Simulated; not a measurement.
# What LiCaF3 (Pm-3m) distorts into, part 2 of 3

Which phase does LiCaF3 (Pm-3m) fall into along its unstable mode, and how much energy does it gain?

DFT PBE+D3(BJ), scalar-relativistic, plane waves, PAW.

So far. Step 4 (The mode frozen in, largest atomic shift 0.14 Å): The run ends at a pressure of 1.22 GPa, with forces up to 0.062 eV/Å. Step 5 (Energy along the mode, all amplitudes (two of the runs …): The lowest of the steps tried is at 0.14 Å, 0.774 meV/atom below the parent; the bottom of the well need not coincide with a step.

**6. Relaxation from the frozen mode**

Starting from the lowest point found, all atoms and the cell are let go, so that strain and other modes of the same symmetry can join in.

The input, input.yaml:

```yaml
crystal:
  lattice:
    - [3.7200041892, 0.0, 0.0]
    - [0.0, 3.7200041892, 0.0]
    - [0.0, 0.0, 3.7200041892]
  atoms:
    - { symbol: Li, position: [0.5, 0.4935529152, 0.4935529152] }
    - { symbol: Ca, position: [0.0, 0.0266115156, 0.0266115156] }
    - { symbol: F, position: [0.0, 0.4792825669, 0.4792825669] }
    - { symbol: F, position: [0.5, 0.4792825669, -0.0123482619] }
    - { symbol: F, position: [0.5, -0.0123482619, 0.4792825669] }
kpoints:
  mp_grid: { grid: [8, 8, 8] }
hamiltonian:
  xc: pbe
  dispersion: d3bj
scf:
  occupations: { method: fixed }
output:
  forces: true
  stress: true
  eigenvalues: true
  write_density: true
  write_potential: true
  elf: true
  volumetric_format: npy
relax:
  adjacent_minimum: "off"
  f_tol: 0.002
  max_steps: 120
  cell: { stress_tol: 0.03 }
```

Run with:

```sh
dft run input.yaml --threads 4 --pin off --max-ram 7168MiB --backend cpu --events-out ev --progress --plain --runs-dir out
```

Numbers of over 12 decimals in the logs are rounded to 6 here.

Output:

```text
[...]
Crystal: 5 atoms, lattice volume = 51.479 Å³
Basis set: ecut = 420 eV, 1021 PW (Γ), exchange–correlation on 50×50×50 points (8 copies of the dense FFT grid, shifted against one another)
Bands: 22, of which v1, the nominal top of the filled ones, is band 17 counted from 1 (16 counted from 0)
Symmetry: 4 space group operations
[...]
k-points: 105 of 512 (time reversal used)
[...]
SCF iter   1: F=—  HF=-4455.956648 eV  |F-HF|=—  |Δ(HF+E_count)|=         —  Δρ=1.78e-3  dr2=8.51e-4  ethr=1.77e-3  ⟨swp⟩=4.7  Hψ=10701  notcnv=0  defer=254
[...]
SCF iter   6: F=-4455.956567 eV  HF=-4455.956567 eV  |F-HF|=2.10e-8  |Δ(HF+E_count)|=   6.36e-7  Δρ=9.85e-6  dr2=3.86e-8  ethr=2.94e-10  ⟨swp⟩=11.6  Hψ=19097  notcnv=0
SCF 1 converged in 6 iterations: F = -4455.956567 eV  dr2 = 3.86e-8
[...]
relax step   1: F+E_penalty+E_count = -4455.95656733 eV  Δ(F+E_penalty+E_count) = +0.000e0 eV  max|allowed force component| = 4.357e-2 eV/Å  Δτ_max = 0.0000 Å  P = +1.220 GPa  Ω = 51.479 Å³  (6 SCF iters, dr2 threshold 1.00e-7 eV, accepted)
Crystal: 5 atoms, lattice volume = 51.888 Å³
[...]
iter 1 solved again at ethr=2.76e-6 eV; its pass at ethr=3.10e-3 eV (dr2=9.40e-4 eV) is discarded
[...]
SCF iter   5: F=-4455.958759 eV  HF=-4455.958759 eV  |F-HF|=1.36e-7  |Δ(HF+E_count)|=   4.38e-7  Δρ=2.34e-5  dr2=1.39e-7  ethr=1.47e-9  ⟨swp⟩=11.2  Hψ=17137  notcnv=0
SCF 2 converged in 5 iterations: F = -4455.958759 eV  dr2 = 1.39e-7
relax step   2: F+E_penalty+E_count = -4455.95875920 eV  Δ(F+E_penalty+E_count) = -2.192e-3 eV  max|allowed force component| = 2.335e-2 eV/Å  Δτ_max = 0.0070 Å  P = +0.505 GPa  Ω = 51.888 Å³  energy of the carried Pulay correction = -1.787e-3 eV  (5 SCF iters, dr2 threshold 5.00e-7 eV, accepted)
Crystal: 5 atoms, lattice volume = 52.254 Å³
[...]
SCF iter   5: F=-4455.958625 eV  HF=-4455.958624 eV  |F-HF|=2.20e-7  |Δ(HF+E_count)|=   5.34e-7  Δρ=2.70e-5  dr2=1.95e-7  ethr=1.47e-9  ⟨swp⟩=11.2  Hψ=17402  notcnv=0
SCF 3 converged in 5 iterations: F = -4455.958625 eV  dr2 = 1.95e-7
relax step   3: F+E_penalty+E_count = -4455.95862450 eV  Δ(F+E_penalty+E_count) = +1.347e-4 eV  max|allowed force component| = 2.597e-2 eV/Å  Δτ_max = 0.0098 Å  P = -0.032 GPa  Ω = 52.254 Å³  energy of the carried Pulay correction = -3.374e-3 eV  (5 SCF iters, dr2 threshold 5.00e-7 eV, accepted)
[... from here on, the SCF cycles and remarks between the steps are left out ...]
relax step   4: F+E_penalty+E_count = -4455.95885384 eV  Δ(F+E_penalty+E_count) = -2.293e-4 eV  max|allowed force component| = 5.233e-2 eV/Å  Δτ_max = 0.0213 Å  P = +0.088 GPa  Ω = 52.386 Å³  energy of the carried Pulay correction = -3.945e-3 eV  (6 SCF iters, dr2 threshold 4.22e-8 eV, accepted)
relax step   5: F+E_penalty+E_count = -4455.95852104 eV  Δ(F+E_penalty+E_count) = +3.328e-4 eV  max|allowed force component| = 1.515e-2 eV/Å  Δτ_max = 0.0403 Å  P = -0.031 GPa  Ω = 52.829 Å³  energy of the carried Pulay correction = -5.844e-3 eV  (7 SCF iters, dr2 threshold 2.09e-7 eV, accepted)
relax step   6: F+E_penalty+E_count = -4455.95841658 eV  Δ(F+E_penalty+E_count) = +1.045e-4 eV  max|allowed force component| = 1.617e-3 eV/Å  Δτ_max = 0.0039 Å  P = -0.002 GPa  Ω = 52.869 Å³  energy of the carried Pulay correction = -6.013e-3 eV  (6 SCF iters, dr2 threshold 1.65e-8 eV, accepted)
relax step   7: F+E_penalty+E_count = -4455.96654241 eV  Δ(F+E_penalty+E_count) = -8.126e-3 eV  max|allowed force component| = 1.615e-3 eV/Å  Δτ_max = 0.0000 Å  P = +0.293 GPa  Ω = 52.869 Å³  stress off target by 5.19e-1 GPa  SCF on the basis re-selected at this cell (its energy is not comparable with the rows above)  (7 SCF iters)
relax step   8: F+E_penalty+E_count = -4455.96563223 eV  Δ(F+E_penalty+E_count) = +9.102e-4 eV  max|allowed force component| = 7.759e-3 eV/Å  Δτ_max = 0.0242 Å  P = +0.138 GPa  Ω = 53.243 Å³  energy of the carried Pulay correction = -1.602e-3 eV  (6 SCF iters, dr2 threshold 5.00e-7 eV, accepted)
relax step   9: F+E_penalty+E_count = -4455.96511575 eV  Δ(F+E_penalty+E_count) = +5.165e-4 eV  max|allowed force component| = 2.170e-3 eV/Å  Δτ_max = 0.0046 Å  P = +0.032 GPa  Ω = 53.388 Å³  energy of the carried Pulay correction = -2.249e-3 eV  (5 SCF iters, dr2 threshold 1.74e-7 eV, accepted)
relax step  10: F+E_penalty+E_count = -4455.96495300 eV  Δ(F+E_penalty+E_count) = +1.627e-4 eV  max|allowed force component| = 4.776e-4 eV/Å  Δτ_max = 0.0012 Å  P = +0.000 GPa  Ω = 53.426 Å³  energy of the carried Pulay correction = -2.421e-3 eV  (5 SCF iters, dr2 threshold 1.24e-8 eV, accepted)
relax step  11: F+E_penalty+E_count = -4455.96753289 eV  Δ(F+E_penalty+E_count) = -2.580e-3 eV  max|allowed force component| = 4.496e-4 eV/Å  Δτ_max = 0.0000 Å  P = +0.042 GPa  Ω = 53.426 Å³  stress off target by 1.05e-1 GPa  SCF on the basis re-selected at this cell (its energy is not comparable with the rows above)  (6 SCF iters)
relax step  12: F+E_penalty+E_count = -4455.96715921 eV  Δ(F+E_penalty+E_count) = +3.737e-4 eV  max|allowed force component| = 3.483e-4 eV/Å  Δτ_max = 0.0053 Å  P = +0.002 GPa  Ω = 53.526 Å³  energy of the carried Pulay correction = -4.121e-4 eV  (6 SCF iters, dr2 threshold 2.77e-8 eV, accepted)
[...]
SCF iter   1: F=—  HF=-4455.968100 eV  |F-HF|=—  |Δ(HF+E_count)|=         —  Δρ=3.87e-5  dr2=1.33e-7  ethr=6.19e-7  ⟨swp⟩=2.3  Hψ=15079  notcnv=0  defer=312
eigensolver tolerance schedule: the retry pair's looser diagonalisation over-reported the residual by 1576.64 of it (diagonalisation noise at 0.46 of the residual, at the tolerance the schedule requests for it); recorded, not acted on — ethr = c·dr2/N_el stays at c = 1.0e-1
[...]
SCF iter   2: F=—  HF=-4455.967537 eV  |F-HF|=—  |Δ(HF+E_count)|=   5.63e-4  Δρ=1.73e-5  dr2=3.12e-8  ethr=3.92e-10  ⟨swp⟩=3.3  Hψ=5262  notcnv=0  defer=239
[...]
SCF iter   7: F=-4455.967538 eV  HF=-4455.967538 eV  |F-HF|=0.00e0  |Δ(HF+E_count)|=  1.82e-12  Δρ=3.84e-8  dr2=6.92e-13  ethr=1.00e-12  ⟨swp⟩=5.0  Hψ=9019  notcnv=0
SCF 13 converged in 7 iterations: F = -4455.967538 eV  dr2 = 6.92e-13
relax step  13: F+E_penalty+E_count = -4455.96753768 eV  Δ(F+E_penalty+E_count) = -3.785e-4 eV  max|allowed force component| = 3.696e-4 eV/Å  Δτ_max = 0.0000 Å  P = +0.006 GPa  Ω = 53.526 Å³  stress off target by 2.25e-2 GPa  SCF on the basis re-selected at this cell (its energy is not comparable with the rows above)  (7 SCF iters)
[...]
SCF converged after 7 iterations
Free energy (F): -4455.967538 eV
[...]
Internal energy: -4455.967538 eV  (E = F + TS)
E sigma→0 (E₀):  -4455.967538 eV
Fermi energy:    3.832880 eV
[...]
--- Forces (eV/Å), atoms counted from 1 ---
  atom   1  Li    -0.00000000     0.00035589     0.00035589
  atom   2  Ca     0.00000000     0.00025918     0.00025918
  atom   3  F     -0.00000000    -0.00026989    -0.00026989
  atom   4  F      0.00000000    -0.00029275    -0.00012073
  atom   5  F      0.00000000    -0.00012073    -0.00029275
  max |Σ_I F_I| component: 6.83e-5 eV/Å
--- Stress (GPa, compression-positive) ---
       -0.002040       0.000000       0.000000
        0.000000       0.009309       0.013232
       -0.000000       0.013232       0.009309
  P = ⅓ Tr σ = 0.0055 GPa (0.055 kbar)
--- Band table (eV; the first three rows and the last of 105) ---
  k-point 0: bands = [... 13 lower, 3.0606, 3.6391, 3.6571, 3.7820, 10.6890, 10.8682, 10.9914, 12.2939, ... 1 higher]
  k-point 1: bands = [... 13 lower, 3.0133, 3.5344, 3.6133, 3.7086, 10.9146, 11.0207, 11.1411, 12.3246, ... 1 higher]
  k-point 2: bands = [... 13 lower, 2.9188, 3.2173, 3.5070, 3.5924, 11.1784, 11.4685, 11.8077, 12.3895, ... 1 higher]
  k-point 104: bands = [... 13 lower, 3.6676, 3.6775, 3.7790, 3.8229, 11.6152, 11.6699, 11.7989, 12.9951, ... 1 higher]
--- Relaxed structure (10 steps of the walk, 10 accepted, 3 SCFs on fresh bases) ---
  F+E_penalty+E_count = -4455.96753768 eV   max|allowed force component| = 3.696e-4 eV/Å   (the final SCF, on the basis selected at the relaxed cell)
  cell:  # Å, volume = 53.5255 Å³
    - [3.727786, 0, 0]
    - [0, 3.789778, 0.062384]
    - [0, 0.062384, 3.789778]
  atoms:
    - { symbol: Li, position: [0.5, 0.493286, 0.493286] }
    - { symbol: Ca, position: [0, 0.048960, 0.048960] }
    - { symbol: F, position: [0, 0.476080, 0.476080] }
    - { symbol: F, position: [0.5, 0.465502, -0.017447] }
    - { symbol: F, position: [0.5, -0.017447, 0.465502] }
```

The job ended after 2.8 min (4 threads of Arm Neoverse N1, shared host; peak memory 0.47 GiB).

The steps of the relaxation:

```tsv
step	energy less that of the first step (eV)	largest force component (eV/Å)	pressure (GPa)	volume (Å³)
1	0.0000	0.0436	1.22	51.48
2	-0.0022	0.0234	0.51	51.89
3	-0.0021	0.0260	-0.03	52.25
4	-0.0023	0.0523	0.09	52.39
5	-0.0020	0.0152	-0.03	52.83
6	-0.0018	0.0016	0.00	52.87
7*	-0.0100	0.0016	0.29	52.87
8	-0.0091	0.0078	0.14	53.24
9	-0.0085	0.0022	0.03	53.39
10	-0.0084	0.0005	0.00	53.43
11*	-0.0110	0.0004	0.04	53.43
12	-0.0106	0.0003	0.00	53.53
13*	-0.0110	0.0004	0.01	53.53
```

Relaxation steps marked * repeat the geometry before them on a plane-wave basis chosen anew for their cell, so energy and pressure can jump there.

The run keeps the 4 symmetry operations that it works with, so distortions that break them were not tested.

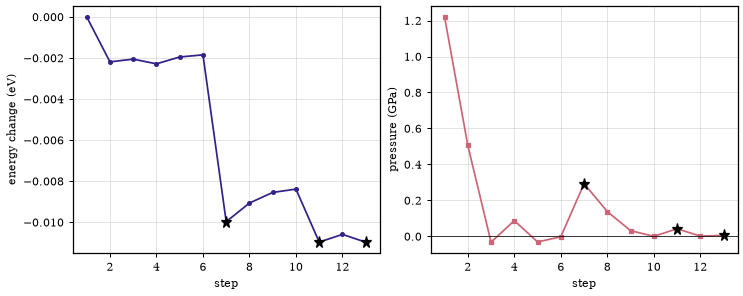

Energy and pressure along the relaxation. Stars mark steps on a basis chosen anew.

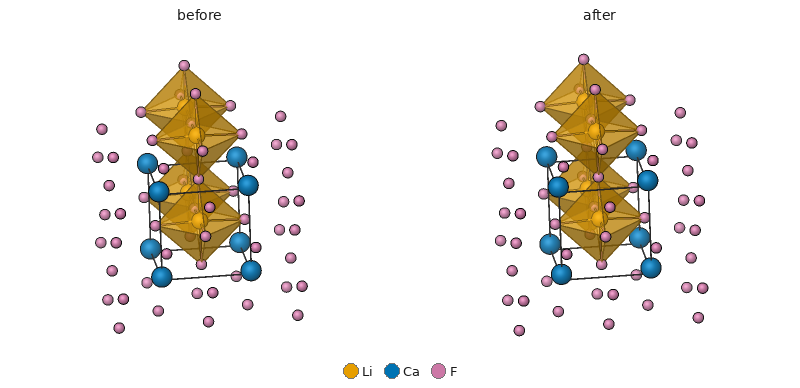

The structure before and after the relaxation, drawn at the same scale.

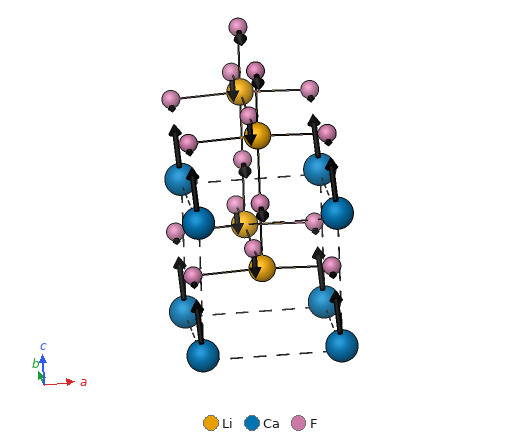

Displacements in the relaxation, exaggerated, measured against the changing cell; the longest in the cell stands for 0.12 Å. 1×2×2 cells are drawn. Some periodic images of atoms are drawn too.

```tsv
conventional cell, symmetrised	before	after	change
a (Å)	3.720	3.728	+0.2 %
b (Å)	5.261	5.271	+0.2 %
c (Å)	5.261	5.448	+3.6 %
volume (Å³/atom)	10.30	10.71	+4.0 %
```

The atoms that moved most (Å, as changes of fractional coordinates times the final cell):

```tsv
atom	dx	dy	dz	length
Ca2	0.000	0.086	0.086	0.122
F5	0.000	-0.020	-0.053	0.056
F4	0.000	-0.053	-0.020	0.056
F3	0.000	-0.012	-0.012	0.017
```

Numbers from this step:

| Item | Value |
| --- | --- |
| pressure | 0.005526 GPa |
| gap on the k-mesh | 6.856 eV |
| volume per atom | 10.71 Å³ |

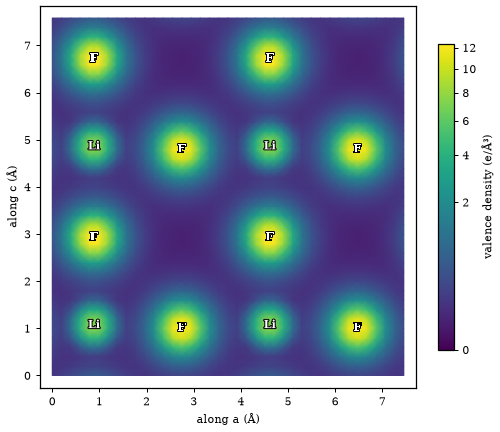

Valence density in the ac plane at fractional y = 0.466, with atoms of Li and F within 0.2 Å of it. It is the smooth field of the valence electrons, not physical close to the nuclei. The map starts off the cell's origin, so that atoms lie inside it. The colour scale is stretched toward low values.

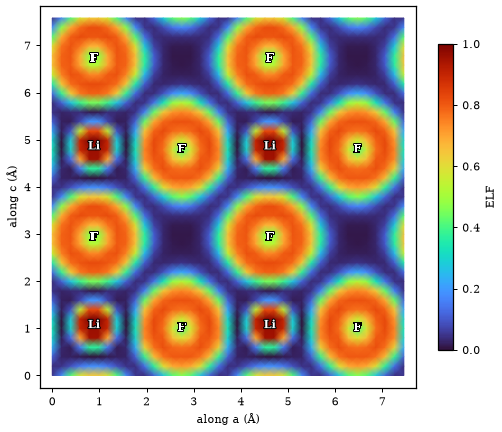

ELF in the ac plane at fractional y = 0.466, with atoms of Li and F within 0.2 Å of it. It is the smooth field of the valence electrons, not physical close to the nuclei. The map starts off the cell's origin, so that atoms lie inside it.

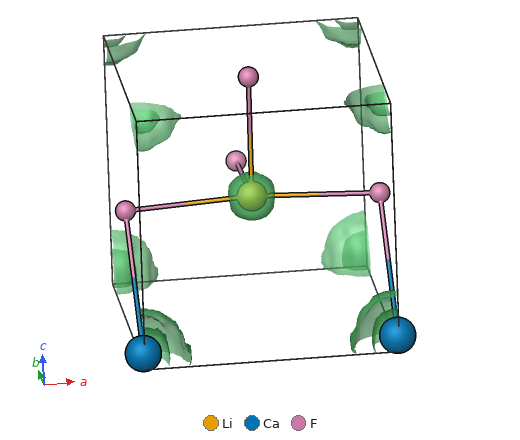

Surface of ELF = 0.85.

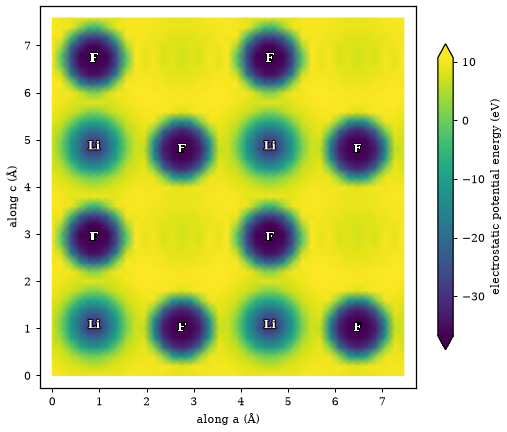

Electrostatic potential energy in the ac plane at fractional y = 0.466, with atoms of Li and F within 0.2 Å of it. With pseudopotentials it is smooth inside the atoms' cores, unlike the true potential. The map starts off the cell's origin, so that atoms lie inside it.

The distorted start has space group Amm2; the relaxation ends in Amm2.

**7. The new phase in its own primitive cell**

The relaxed structure is symmetrised, reduced to its primitive cell and relaxed tightly, as its phonons need.

The input, input.yaml:

```yaml
crystal:
  lattice:
    - [3.7277862188, 0.0, 0.0]
    - [0.0, 2.6356660887, 2.7238897483]
    - [0.0, -2.6356660887, 2.7238897483]
  atoms:
    - { symbol: Li, position: [0.5, 0.4932861599, 0.4932861599] }
    - { symbol: Ca, position: [0.0, 0.0489597901, 0.0489597901] }
    - { symbol: F, position: [0.0, 0.4760796015, 0.4760796015] }
    - { symbol: F, position: [0.5, 0.465502403, 0.9825533482] }
    - { symbol: F, position: [0.5, 0.9825533482, 0.465502403] }
kpoints:
  mp_grid: { grid: [6, 6, 6] }
hamiltonian:
  xc: pbe
  dispersion: d3bj
scf:
  occupations: { method: fixed }
output:
  forces: true
  stress: true
  eigenvalues: true
relax:
  adjacent_minimum: "off"
  f_tol: 0.001
  max_steps: 60
  cell: { stress_tol: 0.01 }
```

Output:

```text
[...]
Crystal: 5 atoms, lattice volume = 53.526 Å³
Basis set: ecut = 420 eV, 1029 PW (Γ), exchange–correlation on 50×54×54 points (8 copies of the dense FFT grid, shifted against one another)
Bands: 22, of which v1, the nominal top of the filled ones, is band 17 counted from 1 (16 counted from 0)
Symmetry: 4 space group operations
[...]
k-points: 52 of 216 (time reversal used)
[...]
cell:  # Å, volume = 53.5493 Å³
    - [3.727760, 0.0, 0.0]
    - [0.0, 2.635398, 2.725397]
    - [0.0, -2.635398, 2.725397]
  atoms:
    - { symbol: Li, position: [0.5, 0.493281, 0.493281] }
    - { symbol: Ca, position: [0, 0.049250, 0.049250] }
    - { symbol: F, position: [0, 0.475961, 0.475961] }
    - { symbol: F, position: [0.5, 0.465400, 0.982489] }
    - { symbol: F, position: [0.5, 0.982489, 0.465400] }
[key lines of the parts left out:]
SCF converged after 8 iterations
Free energy (F): -4455.967445 eV
Fermi energy:    3.828716 eV
P = ⅓ Tr σ = 0.0022 GPa (0.022 kbar)
```

Elapsed: 47 s, on 4 threads; peak memory 0.41 GiB.

Little changed from the start: no atom moved by 0.005 Å and no cell edge by 0.1 %.

This step gave:

```
pressure           : 0.002193 GPa
gap on the k-mesh  : 6.853 eV
direct gap on mesh : 6.903 eV
```

The largest force component left is 0.54 meV/Å and the pressure is 0.002 GPa, within the tolerances set. The cell now holds 10.71 Å³/atom.

(Continued in part 3 of 3.)

[Logs are printed without paths, hosts, clocks, repeated set-up lines and the standing remarks that a program may print on its own settings, such as how far it seeks lower states.]

[Hosts, paths, dates, database ids (printed as entryN), source tags and the programs' standing remarks are cut or masked in the printed files.]
